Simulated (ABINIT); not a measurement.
## WS$_{2}$: effective mass calculation (part 1 of 2)

WS$_{2}$ (R3m, 3 atoms in the cell), computed with Kohn-Sham DFT of a periodic cell, PBEsol, PseudoDojo NC SR PBEsol v0.4.1 standard, no spin polarisation (ABINIT 10.8.3).

The structure derives from an entry of the Crystallography Open Database.

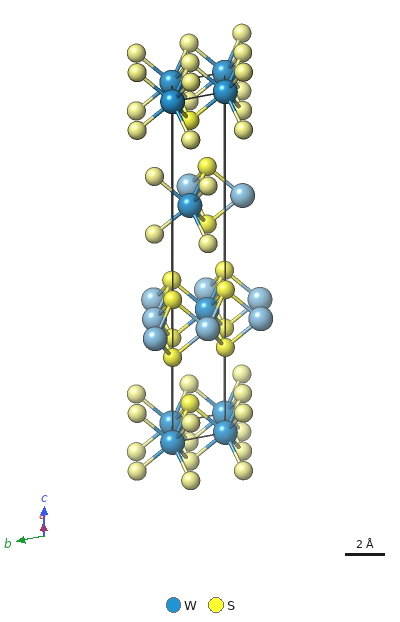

Figure 1. The structure (ball-and-stick view of the cell 3 times as large as that of the calculation, set on its symmetry axes, seen at an oblique angle; neighbours outside the cell are drawn fainter). Near neighbours in the crystal (not all of them lie inside the picture): W has 6 S at 2.39 to 2.42 Å; S has 3 W at 2.39 to 2.42 Å.

Input file:
```
# Datasets
ndtset 3

# Pseudopotentials
pp_dirpath "./"
pseudos "W.upf, S.upf"

# Structure
acell 3*1.0
rprim
     2.9838775508     1.7227425073    11.6470120147
    -2.9838775508     1.7227425073    11.6470120147
     0.0000000000    -3.4454850143    11.6470120147
ntypat 2
znucl 74 16
natom 3
typat 1 2 2
xred
            0.0            0.0            0.0
   0.5810000000   0.5810000000   0.5810000000
   0.7503000000   0.7503000000   0.7503000000

# Plane-wave basis
ecut 31.0

# Exchange and correlation
ixc -116133

# Bands and occupations
occopt 1

# SCF cycle
nstep 80
diemac 6.0

# Output
iomode 3
prteig 0
prtebands 0

# Dataset 1: ground state
kptopt1 1
ngkpt1 7 7 7
nshiftk1 1
shiftk1 0.0 0.0 0.0
nband1 13
tolvrs1 1.0e-14
prtden1 1
prtwf1 0

# Datasets 2 and 3: the band edges
kptopt2 0
nkpt2 2
kpt2
  1/2 1/2 1/2
  -1/4 1/8 0.0
istwfk2 2*1
nband2 18
getden2 1
kptopt3 0
nkpt3 2
kpt3
  1/2 1/2 1/2
  -1/4 1/8 0.0
istwfk3 2*1
nband3 18
getden3 1

# Dataset 2: bands at fixed density
iscf2 -2
nbdbuf2 2
tolwfr2 1.0e-20
nstep2 200

# Dataset 3: effective masses
iscf3 -3
getwfk3 2
rfelfd3 2
rfdir3 1 1 1
nqpt3 1
qpt3 0.0 0.0 0.0
tolwfr3 1.0e-20
nbdbuf3 2
nstep3 200
efmas3 1
efmas_bands3 13 13 14 14
efmas_calc_dirs3 1
efmas_n_dirs3 5
efmas_dirs3
  1 0 0
  0 1 0
  0 0 1
  1 1 0
  1 1 1
efmas_ntheta3 100
prtwf3 0
prtden3 0
prtpot3 0
```

Launch command:
```bash
abinit run.abi > log 2>&1
```

What the program printed:
```
.Version 10.8.3 of ABINIT
 DATASET    1 : space group R3 m (#160); Bravais hR (rhombohedral)
================================================================================
 Values of the parameters that define the memory need for DATASET  1.
     intxc =       0    ionmov =       0      iscf =       7    lmnmax =       8
     lnmax =       8     mgfft =      64  mpssoang =       4    mqgrid =    3001
     natom =       3  nloc_mem =       1    nspden =       1   nspinor =       1
    nsppol =       1      nsym =       6    n1xccc =    2501    ntypat =       2
    occopt =       1   xclevel =       2
       mpw =        2984          nfft =      262144          nkpt =          44
================================================================================
================================================================================

 DATASET    2 : space group R3 m (#160); Bravais hR (rhombohedral)
================================================================================
 Values of the parameters that define the memory need for DATASET  2.
     intxc =       0    ionmov =       0      iscf =      -2    lmnmax =       8
     lnmax =       8     mgfft =      64  mpssoang =       4    mqgrid =    3001
     natom =       3  nloc_mem =       1    nspden =       1   nspinor =       1
    nsppol =       1      nsym =       6    n1xccc =    2501    ntypat =       2
    occopt =       1   xclevel =       2
       mpw =        2964          nfft =      262144          nkpt =           2
================================================================================
================================================================================

 DATASET    3 : space group R3 m (#160); Bravais hR (rhombohedral)
================================================================================
 Values of the parameters that define the memory need for DATASET  3 (RF).
     intxc =       0      iscf =      -3    lmnmax =      32     lnmax =       8
     mgfft =      64  mpssoang =       4    mqgrid =    3001     natom =       3
  nloc_mem =       1    nspden =       1   nspinor =       1    nsppol =       1
      nsym =       6    n1xccc =    2501    ntypat =       2    occopt =       1
   xclevel =       2
      nfft =      262144          nkpt =           2
================================================================================
================================================================================

--------------------------------------------------------------------------------
------------- Echo of variables that govern the present computation ------------
--------------------------------------------------------------------------------
 -outvars: echo values of preprocessed input variables --------
            acell      1.0000000000E+00  1.0000000000E+00  1.0000000000E+00 Bohr
              amu      1.83850000E+02  3.20660000E+01
           diemac      6.00000000E+00
             ecut      3.10000000E+01 Hartree
           getden1          0
           getden2          1
           getden3          1
           getwfk1          0
           getwfk2          0
           getwfk3          2
             iscf1          7
             iscf2         -2
             iscf3         -3
              ixc     -116133
           jdtset        1    2    3
           kptopt1          1
           kptopt2          0
           kptopt3          0
         kptrlatt        7    0    0      0    7    0      0    0    7
          kptrlen1     4.17742857E+01
          kptrlen2     3.00000000E+01
          kptrlen3     3.00000000E+01
            natom           3
            nband1         13
            nband2         18
            nband3         18
           nbdbuf1          0
           nbdbuf2          2
           nbdbuf3          2
           ndtset           3
            ngfft          64      64      64
             nkpt1         44
             nkpt2          2
             nkpt3          2
             nqpt1          0
             nqpt2          0
             nqpt3          1
            nstep1         80
            nstep2        200
            nstep3        200
             nsym           6
           ntypat           2
        optdriver1          0
        optdriver2          0
        optdriver3          1
           prtden1          1
           prtden2          1
           prtden3          0
        prtebands           0
           prteig           0
            prtwf1          0
            prtwf2          1
            prtwf3          0
           rfelfd1          0
           rfelfd2          0
           rfelfd3          2
            rprim      2.9838775508E+00  1.7227425073E+00  1.1647012015E+01
                      -2.9838775508E+00  1.7227425073E+00  1.1647012015E+01
                       0.0000000000E+00 -3.4454850143E+00  1.1647012015E+01
           shiftk1     0.00000000E+00  0.00000000E+00  0.00000000E+00
           shiftk2     5.00000000E-01  5.00000000E-01  5.00000000E-01
           shiftk3     5.00000000E-01  5.00000000E-01  5.00000000E-01
          spgroup         160
           tolvrs1     1.00000000E-14
           tolvrs2     0.00000000E+00
           tolvrs3     0.00000000E+00
           tolwfr1     0.00000000E+00
           tolwfr2     1.00000000E-20
           tolwfr3     1.00000000E-20
            typat      1  2  2
           useylm1          0
           useylm2          0
           useylm3          1
           xangst      0.0000000000E+00  0.0000000000E+00  0.0000000000E+00
                      -2.0166039631E-18  9.2235842316E-11  1.0742689993E+01
                      -9.6773893113E-17  1.1911257354E-10  1.3873046990E+01
            xcart      0.0000000000E+00  0.0000000000E+00  0.0000000000E+00
                      -3.8108291946E-18  1.7430048097E-10  2.0300741942E+01
                      -1.8287615412E-16  2.2509014214E-10  2.6216259344E+01
             xred      0.0000000000E+00  0.0000000000E+00  0.0000000000E+00
                       5.8100000000E-01  5.8100000000E-01  5.8100000000E-01
                       7.5030000000E-01  7.5030000000E-01  7.5030000000E-01
            znucl       74.00000   16.00000

================================================================================

 chkinp: Checking input parameters for consistency, jdtset=   1.

 chkinp: Checking input parameters for consistency, jdtset=   2.

 chkinp: Checking input parameters for consistency, jdtset=   3.

================================================================================
== DATASET  1 ==================================================================

--- !DatasetInfo
iteration_state: {dtset: 1, }
dimensions: {natom: 3, nkpt: 44, mband: 13, nsppol: 1, nspinor: 1, nspden: 1, mpw: 2984, }
cutoff_energies: {ecut:  31.0, pawecutdg:  -1.0, }
electrons: {nelect:   2.60000000E+01, charge:   0.00000000E+00, occopt:   1.00000000E+00, tsmear:   1.00000000E-02, }
meta: {optdriver: 0, ionmov: 0, optcell: 0, iscf: 7, paral_kgb: 0, }
...

 Real(R)+Recip(G) space primitive vectors, cartesian coordinates (Bohr,Bohr^-1):
 R(1)=  2.9838776  1.7227425 11.6470120  G(1)=  0.1675672  0.0967450  0.0286196
 R(2)= -2.9838776  1.7227425 11.6470120  G(2)= -0.1675672  0.0967450  0.0286196
 R(3)=  0.0000000 -3.4454850 11.6470120  G(3)=  0.0000000 -0.1934899  0.0286196
 Unit cell volume ucvol=  3.5922549E+02 bohr^3
 Angles (23,13,12)=  2.84426739E+01  2.84426739E+01  2.84426739E+01 degrees

 getcut: wavevector=  0.0000  0.0000  0.0000  ngfft=  64  64  64
         ecut(hartree)=     31.000   => boxcut(ratio)=   2.10245

--- Pseudopotential description ------------------------------------------------
- pspini: atom type   1  psp file is ./W.upf
  74.00000  14.00000  180301                  znucl, zion, pspdat
12 -116133 3 -1 1396                          pspcod,pspxc,lmax,lloc,mmax
     nproj     2     2     2     2

- pspini: atom type   2  psp file is ./S.upf
  16.00000   6.00000  180301                  znucl, zion, pspdat
12 -116133 2 -1 1146                          pspcod,pspxc,lmax,lloc,mmax
     nproj     2     2     2     0

   7.52712581E+02                                ecore*ucvol(ha*bohr**3)
--------------------------------------------------------------------------------

================================================================================

--- !BeginCycle
iteration_state: {dtset: 1, }
solver: {iscf: 7, nstep: 80, nline: 4, wfoptalg: 0, }
tolerances: {tolvrs: 1.00E-14, }
...

     iter   Etot(hartree)      deltaE(h)  residm     vres2
 ETOT  1  -97.832511267235    -9.783E+01 7.907E-02 5.855E+02
 ETOT  2  -97.770076781988     6.243E-02 3.667E-03 7.956E+03
 ETOT  3  -97.954811218788    -1.847E-01 1.112E-03 3.042E+02
 ETOT  4  -97.963834305887    -9.023E-03 1.859E-04 3.359E+01
 ETOT  5  -97.964410854935    -5.765E-04 1.549E-05 2.980E+00
 ETOT  6  -97.964466875409    -5.602E-05 1.284E-06 8.190E-02
 ETOT  7  -97.964469293038    -2.418E-06 3.486E-07 1.239E-02
 ETOT  8  -97.964469532464    -2.394E-07 2.995E-08 1.393E-03
 ETOT  9  -97.964469557795    -2.533E-08 6.095E-09 4.769E-05
 ETOT 10  -97.964469560193    -2.398E-09 1.192E-09 6.063E-06
 ETOT 11  -97.964469560534    -3.415E-10 1.588E-10 1.041E-07
 ETOT 12  -97.964469560556    -2.228E-11 4.579E-11 2.679E-08
 ETOT 13  -97.964469560559    -2.203E-12 4.585E-12 3.242E-09
 ETOT 14  -97.964469560559    -3.837E-13 1.353E-12 5.047E-10
 ETOT 15  -97.964469560562    -3.325E-12 1.422E-13 2.354E-10
 ETOT 16  -97.964469560560     2.331E-12 4.138E-14 1.904E-12
 ETOT 17  -97.964469560556     3.467E-12 4.810E-15 1.181E-12
 ETOT 18  -97.964469560558    -1.464E-12 1.290E-15 4.929E-13
 ETOT 19  -97.964469560559    -9.237E-13 1.725E-16 5.540E-14
 ETOT 20  -97.964469560561    -2.288E-12 4.113E-17 1.012E-14
 ETOT 21  -97.964469560559     1.975E-12 6.131E-18 4.126E-17

 At SCF step   21       vres2   =  4.13E-17 < tolvrs=  1.00E-14 =>converged.

 Cartesian components of stress tensor (hartree/bohr^3)
  sigma(1 1)=  3.41958733E-05  sigma(3 2)= -5.03755850E-14
  sigma(2 2)=  3.41958732E-05  sigma(3 1)=  0.00000000E+00
  sigma(3 3)=  1.81692087E-07  sigma(2 1)=  0.00000000E+00

--- !ResultsGS
iteration_state: {dtset: 1, }
comment   : Summary of ground state results
lattice_vectors:
- [  2.9838776,   1.7227425,  11.6470120, ]
- [ -2.9838776,   1.7227425,  11.6470120, ]
- [  0.0000000,  -3.4454850,  11.6470120, ]
lattice_lengths: [  12.14596,   12.14596,   12.14596, ]
lattice_angles: [ 28.443,  28.443,  28.443, ] # degrees, (23, 13, 12)
lattice_volume:   3.5922549E+02
convergence: {deltae:  1.975E-12, res2:  4.126E-17, residm:  6.131E-18, diffor: null, }
etotal    :  -9.79644696E+01
entropy   :   0.00000000E+00
fermie    :   3.46739934E-01
cartesian_stress_tensor: # hartree/bohr^3
- [  3.41958733E-05,   0.00000000E+00,   0.00000000E+00, ]
- [  0.00000000E+00,   3.41958732E-05,  -5.03755850E-14, ]
- [  0.00000000E+00,  -5.03755850E-14,   1.81692087E-07, ]
pressure_GPa:  -6.7250E-01
xred      :
- [  0.0000E+00,   0.0000E+00,   0.0000E+00,  W]
- [  5.8100E-01,   5.8100E-01,   5.8100E-01,  S]
- [  7.5030E-01,   7.5030E-01,   7.5030E-01,  S]
cartesian_forces: # hartree/bohr
- [  1.15080601E-19,  -4.12676146E-18,  -1.16525167E-02, ]
- [ -1.76054224E-18,   2.06100789E-18,   7.10760533E-03, ]
- [  1.64546164E-18,   2.06575357E-18,   4.54491140E-03, ]
force_length_stats: {min:   4.54491140E-03, max:   1.16525167E-02, mean:   7.76834448E-03, }
...

 Integrated electronic density in atomic spheres:
 ------------------------------------------------
 Atom  Sphere_radius  Integrated_density
    1        2.00000         10.15688800
    2        2.00000          3.94082257
    3        2.00000          3.95815414
================================================================================

 ----iterations are completed or convergence reached----

 Mean square residual over all n,k,spin=   27.335E-21; max=  61.311E-19
 reduced coordinates (array xred) for    3 atoms
       0.000000000000      0.000000000000      0.000000000000
       0.581000000000      0.581000000000      0.581000000000
       0.750300000000      0.750300000000      0.750300000000
 rms dE/dt=  9.6737E-02; max dE/dt=  1.3572E-01; dE/dt below (all hartree)
    1       0.135716957411      0.135716957411      0.135716957411
    2      -0.082782409555     -0.082782409555     -0.082782409555
    3      -0.052934682541     -0.052934682541     -0.052934682541

 cartesian coordinates (angstrom) at end:
    1      0.00000000000000     0.00000000000000     0.00000000000000
    2     -0.00000000000000     0.00000000009224    10.74268999264117
    3     -0.00000000000000     0.00000000011911    13.87304699049685

 cartesian forces (hartree/bohr) at end:
    1      0.00000000000000    -0.00000000000000    -0.01165251672572
    2     -0.00000000000000     0.00000000000000     0.00710760532878
    3      0.00000000000000     0.00000000000000     0.00454491139694
 frms,max,avg= 4.7953151E-03 1.1652517E-02   0.000E+00  0.000E+00  3.855E-09 h/b

 cartesian forces (eV/Angstrom) at end:
    1      0.00000000000000    -0.00000000000000    -0.59919650174509
    2     -0.00000000000000     0.00000000000000     0.36548776105933
    3      0.00000000000000     0.00000000000000     0.23370874068576
 frms,max,avg= 2.4658502E-01 5.9919650E-01   0.000E+00  0.000E+00  1.982E-07 e/A
 length scales=  1.000000000000  1.000000000000  1.000000000000 bohr
              =  0.529177210544  0.529177210544  0.529177210544 angstroms
 Fermi (or HOMO) energy (hartree) =   0.34674   Average Vxc (hartree)=  -0.41674
 Eigenvalues (hartree) for nkpt=  44  k points:
 kpt#   1, nband= 13, wtk=  0.00292, kpt=  0.0000  0.0000  0.0000 (reduced coord)
  -2.39489   -1.08164   -1.07478   -1.07478   -0.22834   -0.15427    0.06452    0.21706
   0.21706    0.26325    0.26325    0.29009    0.30237
 prteigrs : prtvol=0 or 1, do not print more k-points.

--- !EnergyTerms
iteration_state     : {dtset: 1, }
comment             : Components of total free energy in Hartree
kinetic             :  2.81103333699882E+01
hartree             :  2.57509046334810E+01
xc                  : -2.28160249460746E+01
Ewald energy        : -5.99631140753819E+01
psp_core            :  2.09537633254901E+00
local_psp           : -8.68271113047027E+01
non_local_psp       :  1.56851664295818E+01
total_energy        : -9.79644695605592E+01
total_energy_eV     : -2.66574901959502E+03
band_energy         : -9.06017086034966E+00
...

 Cartesian components of stress tensor (hartree/bohr^3)
  sigma(1 1)=  3.41958733E-05  sigma(3 2)= -5.03755850E-14
  sigma(2 2)=  3.41958732E-05  sigma(3 1)=  0.00000000E+00
  sigma(3 3)=  1.81692087E-07  sigma(2 1)=  0.00000000E+00

-Cartesian components of stress tensor (GPa)         [Pressure= -6.7250E-01 GPa]
- sigma(1 1)=  1.00607733E+00  sigma(3 2)= -1.48210088E-09
- sigma(2 2)=  1.00607732E+00  sigma(3 1)=  0.00000000E+00
- sigma(3 3)=  5.34556575E-03  sigma(2 1)=  0.00000000E+00

================================================================================
== DATASET  2 ==================================================================

--- !DatasetInfo
iteration_state: {dtset: 2, }
dimensions: {natom: 3, nkpt: 2, mband: 18, nsppol: 1, nspinor: 1, nspden: 1, mpw: 2964, }
cutoff_energies: {ecut:  31.0, pawecutdg:  -1.0, }
electrons: {nelect:   2.60000000E+01, charge:   0.00000000E+00, occopt:   1.00000000E+00, tsmear:   1.00000000E-02, }
meta: {optdriver: 0, ionmov: 0, optcell: 0, iscf: -2, paral_kgb: 0, }
...
```
